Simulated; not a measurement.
LiNbO$_{3}$: single-point calculation

The run: single-point calculation of LiNbO$_{3}$ (P1, 20 atoms in the cell). Method and program: DFT PBEsol, scalar-relativistic, plane waves, PAW, no spin polarisation.

The structure derives from an entry of the Crystallography Open Database. It belongs to a series of runs on one base structure; here: last frame at 450 K on a finer mesh. Figures and captions count atoms from 1; the log counts them from 0 in places.

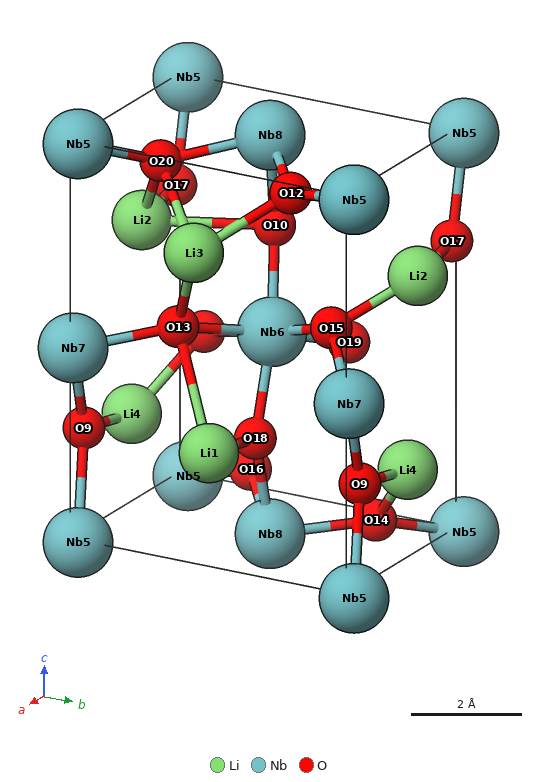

Fig. 1: The structure as given in the input (ball-and-stick view of the cell of the calculation, seen slightly off an axis; atoms are numbered from 1 in the order of the input). An atom can appear more than once, as a periodic image.

## Input
```yaml
crystal:
  lattice:
    - [5.1345591914, 0.0, 0.0]
    - [0.0, 2.9644391313, -4.6084346245]
    - [0.0, 5.9288782627, 4.6084346245]
  atoms:
    - { symbol: Li, position: [0.9466099203, 0.4816578073, 0.2722028073] }
    - { symbol: Li, position: [0.4381316971, 0.0362766, 0.7096936468] }
    - { symbol: Li, position: [0.9414003155, 0.4246750764, 0.7658470185] }
    - { symbol: Li, position: [0.4486243871, 0.0035437985, 0.2206202991] }
    - { symbol: Nb, position: [0.9611707329, 0.0132834678, 0.9849372893] }
    - { symbol: Nb, position: [0.4399905543, 0.5086279347, 0.4958606082] }
    - { symbol: Nb, position: [0.9448039315, 0.988817132, 0.4669845567] }
    - { symbol: Nb, position: [0.4746831182, 0.5155071809, 0.995882162] }
    - { symbol: O, position: [0.7884121917, 0.9660011184, 0.2368873059] }
    - { symbol: O, position: [0.3188447709, 0.4702149526, 0.737715602] }
    - { symbol: O, position: [0.2422422739, 0.1833964469, 0.4178767911] }
    - { symbol: O, position: [0.7388417386, 0.6952361192, 0.919778702] }
    - { symbol: O, position: [0.7372621585, 0.2862899441, 0.5272581926] }
    - { symbol: O, position: [0.2693879914, 0.8167084556, 0.0375931762] }
    - { symbol: O, position: [0.6159311375, 0.7933997118, 0.5752358887] }
    - { symbol: O, position: [0.1293491569, 0.3070801183, 0.0705396421] }
    - { symbol: O, position: [0.0608045391, 0.0092900111, 0.7306091717] }
    - { symbol: O, position: [0.5732112436, 0.5011341196, 0.2495715473] }
    - { symbol: O, position: [0.1215066833, 0.6601011039, 0.4379979896] }
    - { symbol: O, position: [0.6568004713, 0.1917757918, 0.9168533877] }
basis:
  ecutwfc: 420
kpoints:
  mp_grid: { grid: [6, 4, 4] }
hamiltonian:
  xc: pbesol
scf:
  occupations: { method: fermi_dirac, width: 0.0388 }
output:
  forces: true
  stress: true
  eigenvalues: true
  populations: true
```

Launch command:
```bash
dft run input.yaml --threads 4 --pin off --max-ram 9216MiB --backend cpu --events-out ev --progress --plain --runs-dir out
```

## Output
```
Engine: dft, x86_64-unknown-linux-gnu
Pseudopotentials: kind: paw
Pseudopotential: Li, paw, valence charge 3, recommended cutoff 420 eV (normal), Li.paw
Pseudopotential: Nb, paw, valence charge 13, recommended cutoff 420 eV (normal), Nb.paw
Pseudopotential: O, paw, valence charge 6, recommended cutoff 420 eV (normal), O.paw
Functional definition: PBEsol
  exchange = pbesol_x
  correlation = pbesol_c
Crystal: 20 atoms, lattice volume = 210.436 Å³
Basis set: ecut = 420 eV, 4131 PW (Γ), exchange–correlation on 72×80×108 points (8 copies of the dense FFT grid, shifted against one another)
Bands: 88, of which v1, the nominal top of the filled ones, is band 68 counted from 1 (67 counted from 0)
Symmetry: 1 space group operations
Space group: P1 (ITA 1), of the structure as read, at distance tolerance 5.9e-5 Å
k-points: 52 of 96 (time reversal used)
Non-local potential: Li, projectors of the file, l = 0: 3, l = 1: 2, l = 2: 1
Non-local potential: Nb, projectors of the file, l = 0: 3, l = 1: 2, l = 2: 2, l = 3: 1
Non-local potential: O, projectors of the file, l = 0: 2, l = 1: 2, l = 2: 1
PAW form: soft (Blöchl's): semilocal exchange-correlation on the pseudo side does not see the compensation charge
PAW frozen core: Nb, regenerated for the run's functional, and the local potential with it (the file was generated under x = pbe(κ = 0.804, μ = 0.2195149727645171), c = pbe(β = 0.06672455060314922))
PAW frozen core: O, regenerated for the run's functional, and the local potential with it (the file was generated under x = pbe(κ = 0.804, μ = 0.2195149727645171), c = pbe(β = 0.06672455060314922))
PAW one-centre angular grid: Li, 110 points (default); XC on 64 Gauss nodes
PAW one-centre angular grid: Nb, 590 points (default); XC on 64 Gauss nodes
PAW one-centre angular grid: O, 110 points (default); XC on 64 Gauss nodes
Initial density: superposition of atomic densities (neutral atoms: chi_scale 0, normalization atom), corrected by the library's trained network
Initial wavefunctions: pseudopotential atomic-orbital guess
Functional: x = pbesol(κ = 0.804, μ = 0.12345679012345678), c = pbesol(β = 0.046)
SCF iter   1: F=—  HF=-25544.474355 eV  |F-HF|=—  |Δ(HF+E_count)|=         —  Δρ=1.75e-2  dr2=5.53e-1  ethr=1.77e-3  ⟨swp⟩=6.1  Hψ=18097  notcnv=0  defer=110
preconditioner: auto → Resta (q_TF=auto, 2.537 Å⁻¹)  ε∞=5.8  [insulator: Δε(μ)=2.334 eV  Ē_g=11.483 eV  σ=0.039 eV  W_gap=1.00  n_scr=54 (ndim 8)  ℏωp=25.1 eV  f_vac=0.016  D(μ)=0.00/eV (n_scr^D=0)  ε∞_Penn≈5.8]
SCF iter   2: F=—  HF=-25544.364183 eV  |F-HF|=—  |Δ(HF+E_count)|=   1.10e-1  Δρ=5.59e-3  dr2=6.31e-2  ethr=4.07e-4  ⟨swp⟩=2.0  Hψ=7434  notcnv=0  defer=698
SCF iter   3: F=—  HF=-25544.352494 eV  |F-HF|=—  |Δ(HF+E_count)|=   1.17e-2  Δρ=1.75e-3  dr2=5.86e-3  ethr=4.64e-5  ⟨swp⟩=2.0  Hψ=6252  notcnv=0  defer=698
SCF iter   4: F=—  HF=-25544.351851 eV  |F-HF|=—  |Δ(HF+E_count)|=   6.43e-4  Δρ=6.52e-4  dr2=7.71e-4  ethr=4.31e-6  ⟨swp⟩=2.0  Hψ=7205  notcnv=0  defer=698
SCF iter   5: F=—  HF=-25544.351795 eV  |F-HF|=—  |Δ(HF+E_count)|=   5.60e-5  Δρ=2.59e-4  dr2=1.55e-4  ethr=5.67e-7  ⟨swp⟩=2.0  Hψ=6303  notcnv=0  defer=698
SCF iter   6: F=—  HF=-25544.351814 eV  |F-HF|=—  |Δ(HF+E_count)|=   1.96e-5  Δρ=7.32e-5  dr2=1.47e-5  ethr=1.14e-7  ⟨swp⟩=2.0  Hψ=5874  notcnv=0  defer=698
SCF iter   7: F=—  HF=-25544.352051 eV  |F-HF|=—  |Δ(HF+E_count)|=   2.37e-4  Δρ=4.22e-5  dr2=4.23e-6  ethr=1.08e-8  ⟨swp⟩=2.0  Hψ=7206  notcnv=0  defer=698
SCF iter   8: F=—  HF=-25544.352051 eV  |F-HF|=—  |Δ(HF+E_count)|=   3.14e-7  Δρ=1.68e-5  dr2=6.61e-7  ethr=3.11e-9  ⟨swp⟩=2.0  Hψ=6258  notcnv=0  defer=698
SCF iter   9: F=-25544.352051 eV  HF=-25544.352051 eV  |F-HF|=9.38e-9  |Δ(HF+E_count)|=   5.27e-8  Δρ=4.72e-6  dr2=6.73e-8  ethr=7.35e-11  ⟨swp⟩=10.1  Hψ=20454  notcnv=0
SCF 1 converged in 9 iterations: F = -25544.352051 eV  dr2 = 6.73e-8
  greatest PAW one-centre occupation: 1.000 electrons in one spin orbital (limit 2), on the Li atom at site 0 (counted from 0), in its partial waves of l = 0
```

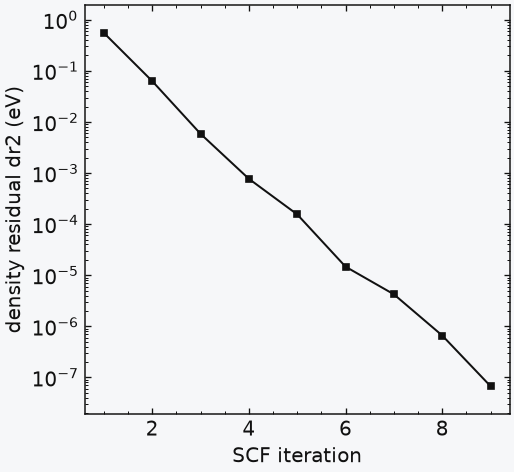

Fig. 2: Convergence of the self-consistent field: density residual dr2 against the SCF iteration. The residual falls at every step.

```
SCF converged after 9 iterations
Free energy (F): -25544.352051 eV
Harris-Foulkes:  -25544.352051 eV  (|F-HF|=9.38e-9)
Internal energy: -25544.352051 eV  (E = F + TS)
E sigma→0 (E₀):  -25544.352051 eV
Fermi energy:    8.843113 eV
--- Per-component energies (eV) ---
  E_band       = -1033.355964
  E_kinetic    = 3768.544077
  E_local      = -8509.175718  (includes V_loc(G=0)·N_el)
  E_nonlocal   = 910.958858
  E_hartree    = 2864.818478
  E_xc         = -1617.903714
  E_vxc        = -2030.964593  (∫ρ·V_xc dr)
  E_paw        = -13971.041510  (= ΣΔE_a)
  E_vpaw       = -902.380395  (= ΣTr[D̂ρ^β])
  E_aug_tail   = 0.029517  (compensation charges beyond the density's cutoff)
  E_ewald      = -8991.760330
  E_core_change = 1.178291  (= ΣΔE_core)
  E_smearing   = -0.000000  (= −TS)
  E_closure    = 0.000000  (closes the sum)
  Σ components = -25544.352051   (vs F -25544.352051, Δ=0.00e0)
--- Forces (eV/Å), atoms counted from 1 ---
  atom   1  Li    -0.29913584    -0.75406616     0.25999404
  atom   2  Li     0.01239436     0.48068883    -0.23848357
  atom   3  Li     0.02750111    -0.28189482    -0.17095342
  atom   4  Li    -0.64341085     0.47592799    -0.30211234
  atom   5  Nb     0.34201689    -0.62692818    -0.78452625
  atom   6  Nb     0.39632135     0.95500196     1.11821879
  atom   7  Nb     0.18521369     1.34545788     0.13874116
  atom   8  Nb    -1.42540083    -0.95228585     0.77587761
  atom   9  O      1.34591326    -0.60829279    -0.49815568
  atom  10  O      0.12300964     0.90711900     0.94553394
  atom  11  O     -0.87219142    -0.87067951     1.08083097
  atom  12  O      1.51723887    -0.03827210    -0.12675143
  atom  13  O      0.62357490     0.17970552     0.88352703
  atom  14  O     -0.52001196    -0.04927516     0.52006502
  atom  15  O      1.04411378    -0.30397556    -1.17097514
  atom  16  O      0.15299477    -0.46021153    -0.21740871
  atom  17  O     -0.19887323     0.82921204     0.61916074
  atom  18  O     -0.16272577    -1.48248657    -1.13239908
  atom  19  O     -0.85414660     0.55331834    -1.39934988
  atom  20  O     -0.79441627     0.70194584    -0.30086558
  max |Σ_I F_I| component: 3.18e-5 eV/Å
--- Stress (GPa, compression-positive) ---
        4.449639       1.038119       0.955433
        1.038114       0.620893      -2.232711
        0.955433      -2.232709      -0.299033
  P = ⅓ Tr σ = 1.5905 GPa (15.905 kbar)
--- Band table (eV; the first three rows and the last of 52) ---
  k-point 0: bands = ["-46.9281", "-46.9116", "-46.7986", "-46.3775", "-34.8223", "-34.5170", "-34.3985", "-34.2841", "-23.3854", "-23.2751", "-23.1651", "-23.1367", "-23.0736", "-23.0558", "-23.0509", "-23.0286", "-22.9544", "-22.7234", "-22.6740", "-22.6397", "-9.6584", "-9.3421", "-9.1819", "-9.0260", "-8.8705", "-8.8036", "-8.0701", "-8.0446", "-7.9774", "-7.7577", "-7.6950", "-7.6366", "2.3034", "2.5450", "2.6174", "2.7300", "2.8022", "2.8501", "2.9242", "2.9961", "3.0870", "3.9901", "4.4294", "4.7332", "5.0068", "5.1120", "5.1460", "5.2517", "5.3173", "5.4998", "5.6345", "5.7958", "5.8824", "6.0747", "6.1448", "6.2499", "6.5627", "6.5832", "6.6507", "6.6767", "6.7921", "6.8590", "6.9462", "7.0458", "7.1866", "7.2151", "7.3386", "7.4930", "10.1471", "10.2285", "10.5635", "10.8289", "11.1817", "11.4671", "11.9098", "12.0929", "12.4053", "12.6489", "12.9273", "13.1303", "14.3379", "14.7787", "14.8039", "15.0414", "15.3054", "15.5805", "17.3556", "17.5413"]
  k-point 1: bands = ["-46.9281", "-46.9116", "-46.7986", "-46.3775", "-34.8223", "-34.5170", "-34.3985", "-34.2841", "-23.3851", "-23.2748", "-23.1495", "-23.1283", "-23.0705", "-23.0553", "-23.0461", "-23.0318", "-22.9745", "-22.7234", "-22.6776", "-22.6484", "-9.6063", "-9.3641", "-9.1767", "-8.9512", "-8.8102", "-8.7427", "-8.1626", "-8.0480", "-7.9937", "-7.8102", "-7.7601", "-7.6964", "2.3140", "2.5976", "2.6422", "2.7758", "2.9107", "2.9816", "3.0652", "3.1733", "3.2765", "3.9412", "4.1360", "4.2900", "4.7738", "4.9731", "5.1195", "5.2770", "5.4933", "5.6154", "5.7524", "5.8079", "5.8910", "6.0292", "6.0916", "6.3009", "6.4117", "6.4757", "6.6135", "6.6855", "6.7886", "6.8513", "6.8775", "6.9998", "7.1572", "7.2851", "7.4083", "7.4542", "10.1471", "10.4736", "10.6018", "10.8744", "11.2032", "11.5418", "11.8267", "12.2358", "12.3214", "12.7239", "12.9032", "13.0660", "14.5719", "14.6914", "14.8075", "15.0393", "15.2120", "15.7970", "16.9527", "17.4593"]
  k-point 2: bands = ["-46.9281", "-46.9116", "-46.7986", "-46.3775", "-34.8223", "-34.5170", "-34.3985", "-34.2841", "-23.3849", "-23.2745", "-23.1427", "-23.0950", "-23.0699", "-23.0561", "-23.0543", "-23.0324", "-22.9960", "-22.7234", "-22.6838", "-22.6550", "-9.5444", "-9.3974", "-9.1716", "-8.8715", "-8.7668", "-8.5445", "-8.3527", "-8.0565", "-8.0101", "-7.9835", "-7.7659", "-7.7147", "2.3255", "2.6358", "2.6515", "2.9085", "2.9371", "3.0468", "3.4682", "3.4915", "3.5281", "3.5979", "3.9494", "4.0546", "4.5440", "4.6022", "5.2015", "5.3997", "5.5151", "5.6328", "5.7011", "5.7646", "5.8771", "5.9609", "6.0999", "6.2217", "6.3158", "6.4115", "6.4960", "6.6211", "6.7938", "6.8584", "7.0260", "7.0706", "7.1751", "7.2675", "7.3822", "7.4843", "10.1496", "10.6441", "10.7826", "11.0986", "11.2210", "11.5178", "11.6553", "12.0576", "12.4171", "12.7916", "12.8783", "13.0263", "14.5731", "14.7213", "14.8113", "15.0286", "15.6182", "15.9616", "16.4638", "17.1556"]
  k-point 51: bands = ["-46.9260", "-46.9136", "-46.7985", "-46.3776", "-34.8223", "-34.5170", "-34.3986", "-34.2842", "-23.3921", "-23.2855", "-23.1347", "-23.0964", "-23.0719", "-23.0613", "-23.0491", "-23.0325", "-23.0010", "-22.7133", "-22.6847", "-22.6555", "-9.2880", "-9.2448", "-9.1539", "-8.9185", "-8.7089", "-8.6066", "-8.3209", "-8.1498", "-8.0983", "-8.0392", "-7.9008", "-7.8005", "2.4509", "2.5409", "2.6064", "2.9062", "3.3037", "3.4285", "3.4519", "3.5413", "3.9502", "4.1433", "4.3315", "4.5682", "4.6142", "4.7610", "4.8787", "5.0034", "5.3549", "5.3925", "5.4802", "5.5833", "5.7374", "5.8143", "5.8924", "5.9853", "6.0707", "6.1863", "6.3430", "6.4361", "6.4594", "6.6158", "6.7510", "6.9291", "7.0152", "7.0714", "7.1892", "7.3607", "10.6378", "10.8675", "11.0654", "11.2377", "11.4126", "11.6519", "11.8030", "12.2143", "12.4019", "12.6199", "12.6803", "12.9757", "14.6350", "14.8797", "15.1535", "15.3743", "16.2284", "16.4209", "16.6826", "16.9278"]
--- Löwdin populations: 20 sites ---
  site symbol       q [e]
     0     Li      2.2640
     1     Li      2.2623
     2     Li      2.2566
     3     Li      2.2608
     4     Nb     11.5207
     5     Nb     11.5287
     6     Nb     11.5200
     7     Nb     11.5090
     8      O      6.7074
     9      O      6.7126
    10      O      6.6761
    11      O      6.5637
    12      O      6.6676
    13      O      6.6744
    14      O      6.6729
    15      O      6.6912
    16      O      6.6874
    17      O      6.6831
    18      O      6.6941
    19      O      6.6908
  spilling = 0.005564 (of n_electrons = 136.000000)
```

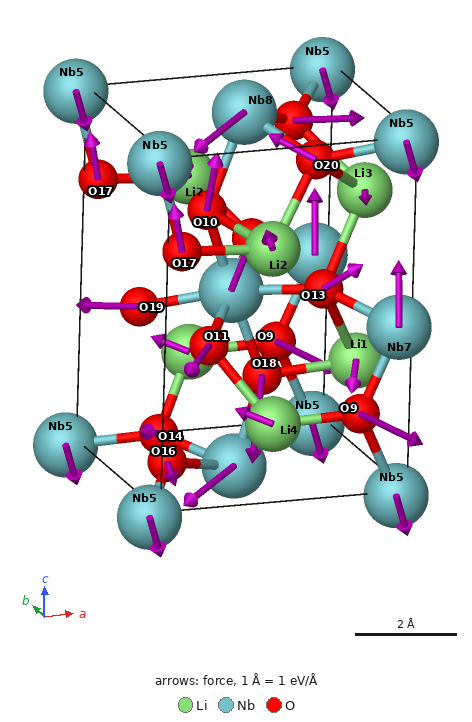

Fig. 3: Forces on the atoms as pink arrows (ball-and-stick view of the cell of the calculation, seen slightly off an axis; atoms are numbered from 1 in the order of the input). The largest act on Nb8 (1.88 eV/Å); O18 (1.87 eV/Å); O19 (1.73 eV/Å); O11 (1.64 eV/Å), among others. The geometry is not a stationary point of this energy.

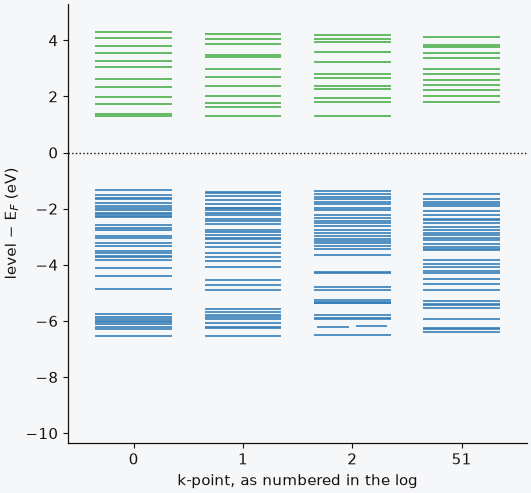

Fig. 4: Kohn–Sham levels near the Fermi level (dotted) at the few k-points that the log prints; levels within 0.02 eV of each other stand side by side. Among these points the highest filled and lowest empty levels are 2.65 eV apart; the gap on the full mesh, 2.56 eV, has an edge at a point that isn't printed.

## Results in brief

```csv
quantity,value
outcome,converged
space group (tolerance 0.01 Å),P1 (1)
electrons treated,136
free energy,−25544.3521 eV
Fermi energy,8.843 eV
gap on the k-point mesh,2.56 eV
pressure,1.59 GPa
largest force (length of the vector),1.882 eV/Å
hardware,"4 threads of Intel Xeon @ 2.50GHz (Skylake/Cascade Lake), 189 GiB of memory available, shared host"
wall time,54 s (CPU time 3.4 min)
peak memory,1.1 GiB
```
